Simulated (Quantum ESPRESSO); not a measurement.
# CaC2: band edges, effective masses and transport

Wanted: the gap, valleys, effective masses and constant-relaxation-time transport of CaC2.

Method: DFT PBEsol, scalar-relativistic, plane waves, PseudoDojo stringent norm-conserving pseudopotentials, in Quantum ESPRESSO 7.5.

## Step 1: The starting structure

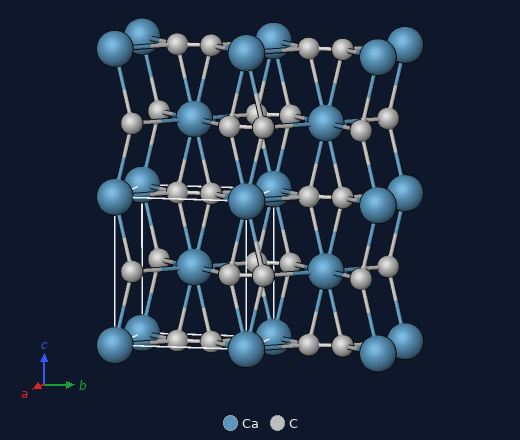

Start, viewed slightly off an axis; calcium blue, carbon light grey. 1×2×2 cells are drawn. This picture shows the conventional cell, with its axes. Some periodic images of atoms are drawn too.

As a file:

```cif
data_structure
_symmetry_space_group_name_H-M 'P 1'
_symmetry_Int_Tables_number 1
_cell_length_a 4.0918
_cell_length_b 4.0918
_cell_length_c 4.0918
_cell_angle_alpha 124.827
_cell_angle_beta 106.674
_cell_angle_gamma 98.162
_cell_volume 49.63
loop_
_atom_site_label
_atom_site_type_symbol
_atom_site_fract_x
_atom_site_fract_y
_atom_site_fract_z
_atom_site_occupancy
Ca1 Ca 0.00000 0.00000 0.00000 1
C2 C 0.37124 0.50000 0.87124 1
C3 C 0.62876 0.50000 0.12876 1
```

## Step 2: A first look on a coarse mesh

A coarse mesh with broad smearing shows cheaply whether there is a gap and how far the cell is from rest. The later settings follow from it.

probe.in reads:

```
&CONTROL
  calculation = 'scf'
  prefix      = 'x'
  outdir      = './tmp'
  pseudo_dir  = './pseudo'
  tprnfor     = .true.
  tstress     = .true.
  verbosity   = 'high'
/
&SYSTEM
  ibrav       = 0
  nat         = 3
  ntyp        = 2
  ecutwfc     = 82.0
  occupations = 'smearing'
  smearing    = 'gaussian'
  degauss     = 0.01
/
&ELECTRONS
  conv_thr         = 1.0d-07
  mixing_beta      = 0.7
  electron_maxstep = 100
/
ATOMIC_SPECIES
 Ca     40.0780  Ca.upf
 C      12.0110  C.upf
CELL_PARAMETERS angstrom
    -1.894877000    2.443261000    2.680131000
     1.894877000   -2.443261000    2.680131000
     1.894877000    2.443261000   -2.680131000
ATOMIC_POSITIONS crystal
 Ca     0.000000000   0.000000000   0.000000000
 C      0.371239000   0.500000000   0.871239000
 C      0.628761000   0.500000000   0.128761000
K_POINTS automatic
 6 6 6 0 0 0
```

Run with:

```sh
$ OMP_NUM_THREADS=1 mpirun -n 4 pw.x -nk 4 -in probe.in > probe.out
```

Output:

```text
Program PWSCF v.7.5

     This program is part of the open-source Quantum ESPRESSO suite
     for quantum simulation of materials; please cite
         "P. Giannozzi et al., J. Phys.:Condens. Matter 21 395502 (2009);
         "P. Giannozzi et al., J. Phys.:Condens. Matter 29 465901 (2017);
         "P. Giannozzi et al., J. Chem. Phys. 152 154105 (2020);
     in publications or presentations arising from this work. More details at

     Message from routine setup:
     using ibrav=0 with symmetry is DISCOURAGED, use correct ibrav instead

     G-vector sticks info
     --------------------
     sticks:   dense  smooth     PW     G-vecs:    dense   smooth      PW
     Sum        1549    1549    499                33695    33695    6253

     Using Slab Decomposition

     bravais-lattice index     =            0
     lattice parameter (alat)  =       7.7325  a.u.
     unit-cell volume          =     334.9373 (a.u.)^3
     number of atoms/cell      =            3
     number of atomic types    =            2
     number of electrons       =        18.00
     number of Kohn-Sham states=           13
     kinetic-energy cutoff     =      82.0000  Ry
     charge density cutoff     =     328.0000  Ry
     scf convergence threshold =      1.0E-07
     mixing beta               =       0.7000
     number of iterations used =            8  plain     mixing
     Exchange-correlation= PBESOL
                           (   1   4  10   8   0   0   0)

     celldm(1)=   7.732464  celldm(2)=   0.000000  celldm(3)=   0.000000
     celldm(4)=   0.000000  celldm(5)=   0.000000  celldm(6)=   0.000000

     crystal axes: (cart. coord. in units of alat)
               a(1) = (  -0.463086   0.597105   0.654993 )
               a(2) = (   0.463086  -0.597105   0.654993 )
               a(3) = (   0.463086   0.597105  -0.654993 )

     reciprocal axes: (cart. coord. in units 2 pi/alat)
               b(1) = (  0.000000  0.837373  0.763366 )
               b(2) = (  1.079712 -0.000000  0.763366 )
               b(3) = (  1.079712  0.837373  0.000000 )

     PseudoPot. # 1 for Ca read from file:
     ./pseudo/Ca.upf
     Pseudo is Norm-conserving + core correction, Zval = 10.0
     Using radial grid of 1746 points,  6 beta functions with:
                l(1) =   0
                l(2) =   0
                l(3) =   1
                l(4) =   1
                l(5) =   2
                l(6) =   2

     PseudoPot. # 2 for C  read from file:
     ./pseudo/C.upf
     Pseudo is Norm-conserving + core correction, Zval =  4.0
     Using radial grid of 1248 points,  4 beta functions with:
                l(1) =   0
                l(2) =   0
                l(3) =   1
                l(4) =   1

     atomic species   valence    mass     pseudopotential
     Ca               10.00    40.07800     Ca( 1.00)
     C                 4.00    12.01100     C ( 1.00)

      8 Sym. Ops., with inversion, found

                                    s                        frac. trans.

      isym =  1     identity

 cryst.   s( 1) = (     1          0          0      )
                  (     0          1          0      )
                  (     0          0          1      )

 cart.    s( 1) = (  1.0000000 -0.0000000  0.0000000 )
                  ( -0.0000000  1.0000000  0.0000000 )
                  (  0.0000000  0.0000000  1.0000000 )

      isym =  2     180 deg rotation - cart. axis [0,0,1]

 cryst.   s( 2) = (     0          1          0      )
                  (     1          0          0      )
                  (    -1         -1         -1      )

 cart.    s( 2) = ( -1.0000000  0.0000000  0.0000000 )
                  (  0.0000000 -1.0000000  0.0000000 )
                  ( -0.0000000 -0.0000000  1.0000000 )

      isym =  3     180 deg rotation - cart. axis [0,1,0]

 cryst.   s( 3) = (     0          0          1      )
                  (    -1         -1         -1      )
                  (     1          0          0      )

 cart.    s( 3) = ( -1.0000000 -0.0000000 -0.0000000 )
                  (  0.0000000  1.0000000 -0.0000000 )
                  ( -0.0000000  0.0000000 -1.0000000 )

      isym =  4     180 deg rotation - cart. axis [1,0,0]

 cryst.   s( 4) = (    -1         -1         -1      )
                  (     0          0          1      )
                  (     0          1          0      )

 cart.    s( 4) = (  1.0000000  0.0000000 -0.0000000 )
                  ( -0.0000000 -1.0000000 -0.0000000 )
                  (  0.0000000 -0.0000000 -1.0000000 )

      isym =  5     inversion

 cryst.   s( 5) = (    -1          0          0      )
[...]
cart.    s( 5) = ( -1.0000000  0.0000000 -0.0000000 )
[...]
isym =  6     inv. 180 deg rotation - cart. axis [0,0,1]

 cryst.   s( 6) = (     0         -1          0      )
[...]
cart.    s( 6) = (  1.0000000 -0.0000000 -0.0000000 )
[...]
isym =  7     inv. 180 deg rotation - cart. axis [0,1,0]

 cryst.   s( 7) = (     0          0         -1      )
                  (     1          1          1      )
                  (    -1          0          0      )

 cart.    s( 7) = (  1.0000000  0.0000000  0.0000000 )
                  ( -0.0000000 -1.0000000  0.0000000 )
                  (  0.0000000 -0.0000000  1.0000000 )

      isym =  8     inv. 180 deg rotation - cart. axis [1,0,0]

 cryst.   s( 8) = (     1          1          1      )
                  (     0          0         -1      )
                  (     0         -1          0      )

 cart.    s( 8) = ( -1.0000000 -0.0000000  0.0000000 )
                  (  0.0000000  1.0000000  0.0000000 )
                  ( -0.0000000  0.0000000  1.0000000 )

   Cartesian axes

     site n.     atom                  positions (alat units)
         1        Ca     tau(   1) = (   0.0000000   0.0000000   0.0000000  )
         2        C      tau(   2) = (   0.4630864   0.4433374  -0.0000000  )
         3        C      tau(   3) = (  -0.0000000   0.1537677   0.6549935  )

   Crystallographic axes

     site n.     atom                  positions (cryst. coord.)
         1        Ca     tau(   1) = (  0.0000000  0.0000000  0.0000000  )
         2        C      tau(   2) = (  0.3712390  0.5000000  0.8712390  )
         3        C      tau(   3) = (  0.6287610  0.5000000  0.1287610  )

     number of k points=    46  Gaussian smearing, width (Ry)=  0.0100
                       cart. coord. in units 2pi/alat
        k(    1) = (   0.0000000   0.0000000   0.0000000), wk =   0.0092593
[...]
k =-0.7198 0.0000-0.2545 (  4201 PWs)   bands (ev):

[...]
k =-0.0000 0.4187-0.1272 (  4203 PWs)   bands (ev):

[...]
k =-0.8998-0.2791-0.1272 (  4208 PWs)   bands (ev):

[...]
k =-0.7198-0.1396-0.1272 (  4200 PWs)   bands (ev):

[...]
k =-0.5399 0.0000-0.1272 (  4209 PWs)   bands (ev):

[...]
k = 0.0000 0.2791 0.0000 (  4215 PWs)   bands (ev):

[...]
k = 0.1800 0.4187 0.0000 (  4209 PWs)   bands (ev):

[...]
k =-0.7198-0.2791 0.0000 (  4200 PWs)   bands (ev):

[...]
k =-0.5399-0.1396 0.0000 (  4205 PWs)   bands (ev):

[...]
k =-0.3599 0.0000 0.0000 (  4192 PWs)   bands (ev):

[...]
occupation numbers
[...]
k =-0.0000-0.0000 0.5089 (  4208 PWs)   bands (ev):

[...]
occupation numbers
[...]
k =-1.0797-0.1396-0.1272 (  4213 PWs)   bands (ev):

[...]
occupation numbers
[...]
k =-0.8998-0.0000-0.1272 (  4225 PWs)   bands (ev):

[...]
occupation numbers
[...]
k =-0.0000 0.5582-0.0000 (  4191 PWs)   bands (ev):

   -34.2683 -15.4402 -15.4306 -15.2779  -7.8084   0.2177   2.2639   3.2004
     4.0170   8.9383   9.2998  10.1263  11.4722

     occupation numbers
     1.0000   1.0000   1.0000   1.0000   1.0000   1.0000   1.0000   1.0000
     1.0000   0.0000   0.0000   0.0000   0.0000

          k =-0.8998-0.1396-0.0000 (  4211 PWs)   bands (ev):

   -34.2649 -15.4393 -15.4358 -15.3157  -7.7748   0.5975   2.1595   2.8718
     3.5455   8.9968   9.5544   9.6876  11.7108

     occupation numbers
     1.0000   1.0000   1.0000   1.0000   1.0000   1.0000   1.0000   1.0000
     1.0000   0.0000   0.0000   0.0000   0.0000

          k =-0.7198-0.0000-0.0000 (  4208 PWs)   bands (ev):

   -34.2625 -15.4223 -15.4102 -15.3792  -7.7349   0.7549   2.1433   2.3872
     3.6355   9.4187   9.5504  10.1087  10.3872

     occupation numbers
     1.0000   1.0000   1.0000   1.0000   1.0000   1.0000   1.0000   1.0000
     1.0000   0.0000   0.0000   0.0000   0.0000

          k =-1.0797-0.8374-0.7634 (  4194 PWs)   bands (ev):

   -34.2654 -15.4535 -15.4468 -15.2877  -7.7957   0.7784   1.9832   3.1134
     3.3064   8.4923   9.0062  10.8433  11.8551

     occupation numbers
     1.0000   1.0000   1.0000   1.0000   1.0000   1.0000   1.0000   1.0000
     1.0000   0.0000   0.0000   0.0000   0.0000

     the Fermi energy is     5.5822 ev

!    total energy              =    -101.28814371 Ry
     estimated scf accuracy    <          1.3E-09 Ry
     smearing contrib. (-TS)   =      -0.00000000 Ry
     internal energy E=F+TS    =    -101.28814371 Ry

     The total energy is F=E-TS. E is the sum of the following terms:
     one-electron contribution =     -32.00046533 Ry
     hartree contribution      =      21.66618584 Ry
     xc contribution           =     -22.80943089 Ry
     ewald contribution        =     -68.14443333 Ry

     convergence has been achieved in   8 iterations

     Forces acting on atoms (cartesian axes, Ry/au):

     atom    1 type  1   force =     0.00000000    0.00000000    0.00000000
     atom    2 type  2   force =     0.00000000   -0.00593468   -0.00000000
     atom    3 type  2   force =    -0.00000000    0.00593468   -0.00000000
     The non-local contrib.  to forces
     atom    1 type  1   force =     0.00000000    0.00000000    0.00000000
     atom    2 type  2   force =     0.00000000    0.36750286   -0.00000000
     atom    3 type  2   force =     0.00000000   -0.36750286    0.00000000
     The ionic contribution  to forces
     atom    1 type  1   force =    -0.00000000    0.00000000   -0.00000000
     atom    2 type  2   force =     0.00000000   -3.78476159    0.00000000
     atom    3 type  2   force =    -0.00000000    3.78476159    0.00000000
     The local contribution  to forces
     atom    1 type  1   force =     0.00000000    0.00000000    0.00000000
     atom    2 type  2   force =     0.00000000    3.38845215    0.00000000
     atom    3 type  2   force =     0.00000000   -3.38845215   -0.00000000
     The core correction contribution to forces
     atom    1 type  1   force =    -0.00000000   -0.00000000   -0.00000000
     atom    2 type  2   force =     0.00000000    0.02288522   -0.00000000
     atom    3 type  2   force =     0.00000000   -0.02288522   -0.00000000
     The Hubbard contrib.    to forces
     atom    1 type  1   force =     0.00000000    0.00000000    0.00000000
     atom    2 type  2   force =     0.00000000    0.00000000    0.00000000
     atom    3 type  2   force =     0.00000000    0.00000000    0.00000000
     The SCF correction term to forces
     atom    1 type  1   force =     0.00000000    0.00000000    0.00000000
     atom    2 type  2   force =    -0.00000000   -0.00001332   -0.00000000
     atom    3 type  2   force =     0.00000000    0.00001332    0.00000000

     Total force =     0.008393     Total SCF correction =     0.000019

     Computing stress (Cartesian axis) and pressure

          total   stress  (Ry/bohr**3)                   (kbar)     P=      -22.41
  -0.00016030  -0.00000000   0.00000000          -23.58       -0.00        0.00
  -0.00000000  -0.00012156   0.00000000           -0.00      -17.88        0.00
   0.00000000   0.00000000  -0.00017526            0.00        0.00      -25.78

     kinetic stress (kbar)  12444.89     -0.00     -0.00
                               -0.00  12362.85     -0.00
                               -0.00     -0.00  12320.69

     local   stress (kbar)  -3177.37     -0.00     -0.00
                               -0.00  -9068.40     -0.00
                               -0.00     -0.00  -5902.39

     nonloc. stress (kbar)   3329.38      0.00     -0.00
                                0.00   3082.50     -0.00
                               -0.00     -0.00   3347.89

     hartree stress (kbar)   2424.96     -0.00      0.00
                               -0.00   3676.14      0.00
                                0.00      0.00   3414.72

     exc-cor stress (kbar)    -93.62     -0.00      0.00
                               -0.00    -85.52      0.00
                                0.00      0.00    -93.37

     corecor stress (kbar)  -2697.22     -0.00     -0.00
                               -0.00  -2727.38      0.00
                               -0.00      0.00  -2696.83

     ewald   stress (kbar) -12254.60     -0.00      0.00
                               -0.00  -7258.07      0.00
                                0.00      0.00 -10416.49

     hubbard stress (kbar)      0.00      0.00      0.00
                                0.00      0.00      0.00
                                0.00      0.00      0.00

     DFT-D   stress (kbar)      0.00      0.00      0.00
[...]
XDM     stress (kbar)      0.00      0.00      0.00
[...]
dft-nl  stress (kbar)      0.00      0.00      0.00
                                0.00      0.00      0.00
                                0.00      0.00      0.00

     TS-vdW  stress (kbar)      0.00      0.00      0.00
                                0.00      0.00      0.00
                                0.00      0.00      0.00

     MDB     stress (kbar)      0.00      0.00      0.00
                                0.00      0.00      0.00
                                0.00      0.00      0.00

     3D-RISM stress (kbar)      0.00      0.00      0.00
                                0.00      0.00      0.00
                                0.00      0.00      0.00

     Writing all to output data dir ./tmp/x.save/ :
     XML data file, charge density, pseudopotentials, collected wavefunctions

   JOB DONE.
```

It took 15 s on 4 MPI ranks of Arm Neoverse V1, shared host; peak memory 0.08 GiB.

Numbers from this step:

- free energy: -1378.0954 eV
- energy per atom: -459.3651 eV
- volume per atom: 16.54 Å³
- pressure: -2.241 GPa
- gap on the ground-state mesh: 2.343 eV

Force by atom:

| atom | x (eV/Å) | y (eV/Å) | z (eV/Å) | size |
| --- | --- | --- | --- | --- |
| Ca1 | 0.000 | 0.000 | 0.000 | 0.000 |
| C2 | 0.000 | -0.153 | 0.000 | 0.153 |
| C3 | 0.000 | 0.153 | 0.000 | 0.153 |

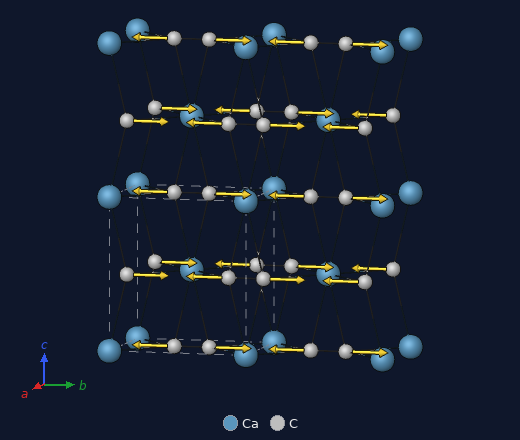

Force as arrows, the longest 0.153 eV/Å. 1×2×2 conventional cells are drawn. Some periodic images of atoms are drawn too.

The cell starts stretched (-2.2 GPa), and the mesh shows a gap of 2.34 eV.

[end of part 1 of 7]

[Launcher and loader lines and one remark on files are left out of these logs.]

[Logs are printed without paths, hosts, clocks, repeated set-up lines and the standing remarks that a program may print on its own settings, such as how far it seeks lower states.]

[Hosts, paths, dates, database ids (printed as entryN), source tags and the programs' standing remarks are cut or masked in the printed files.]
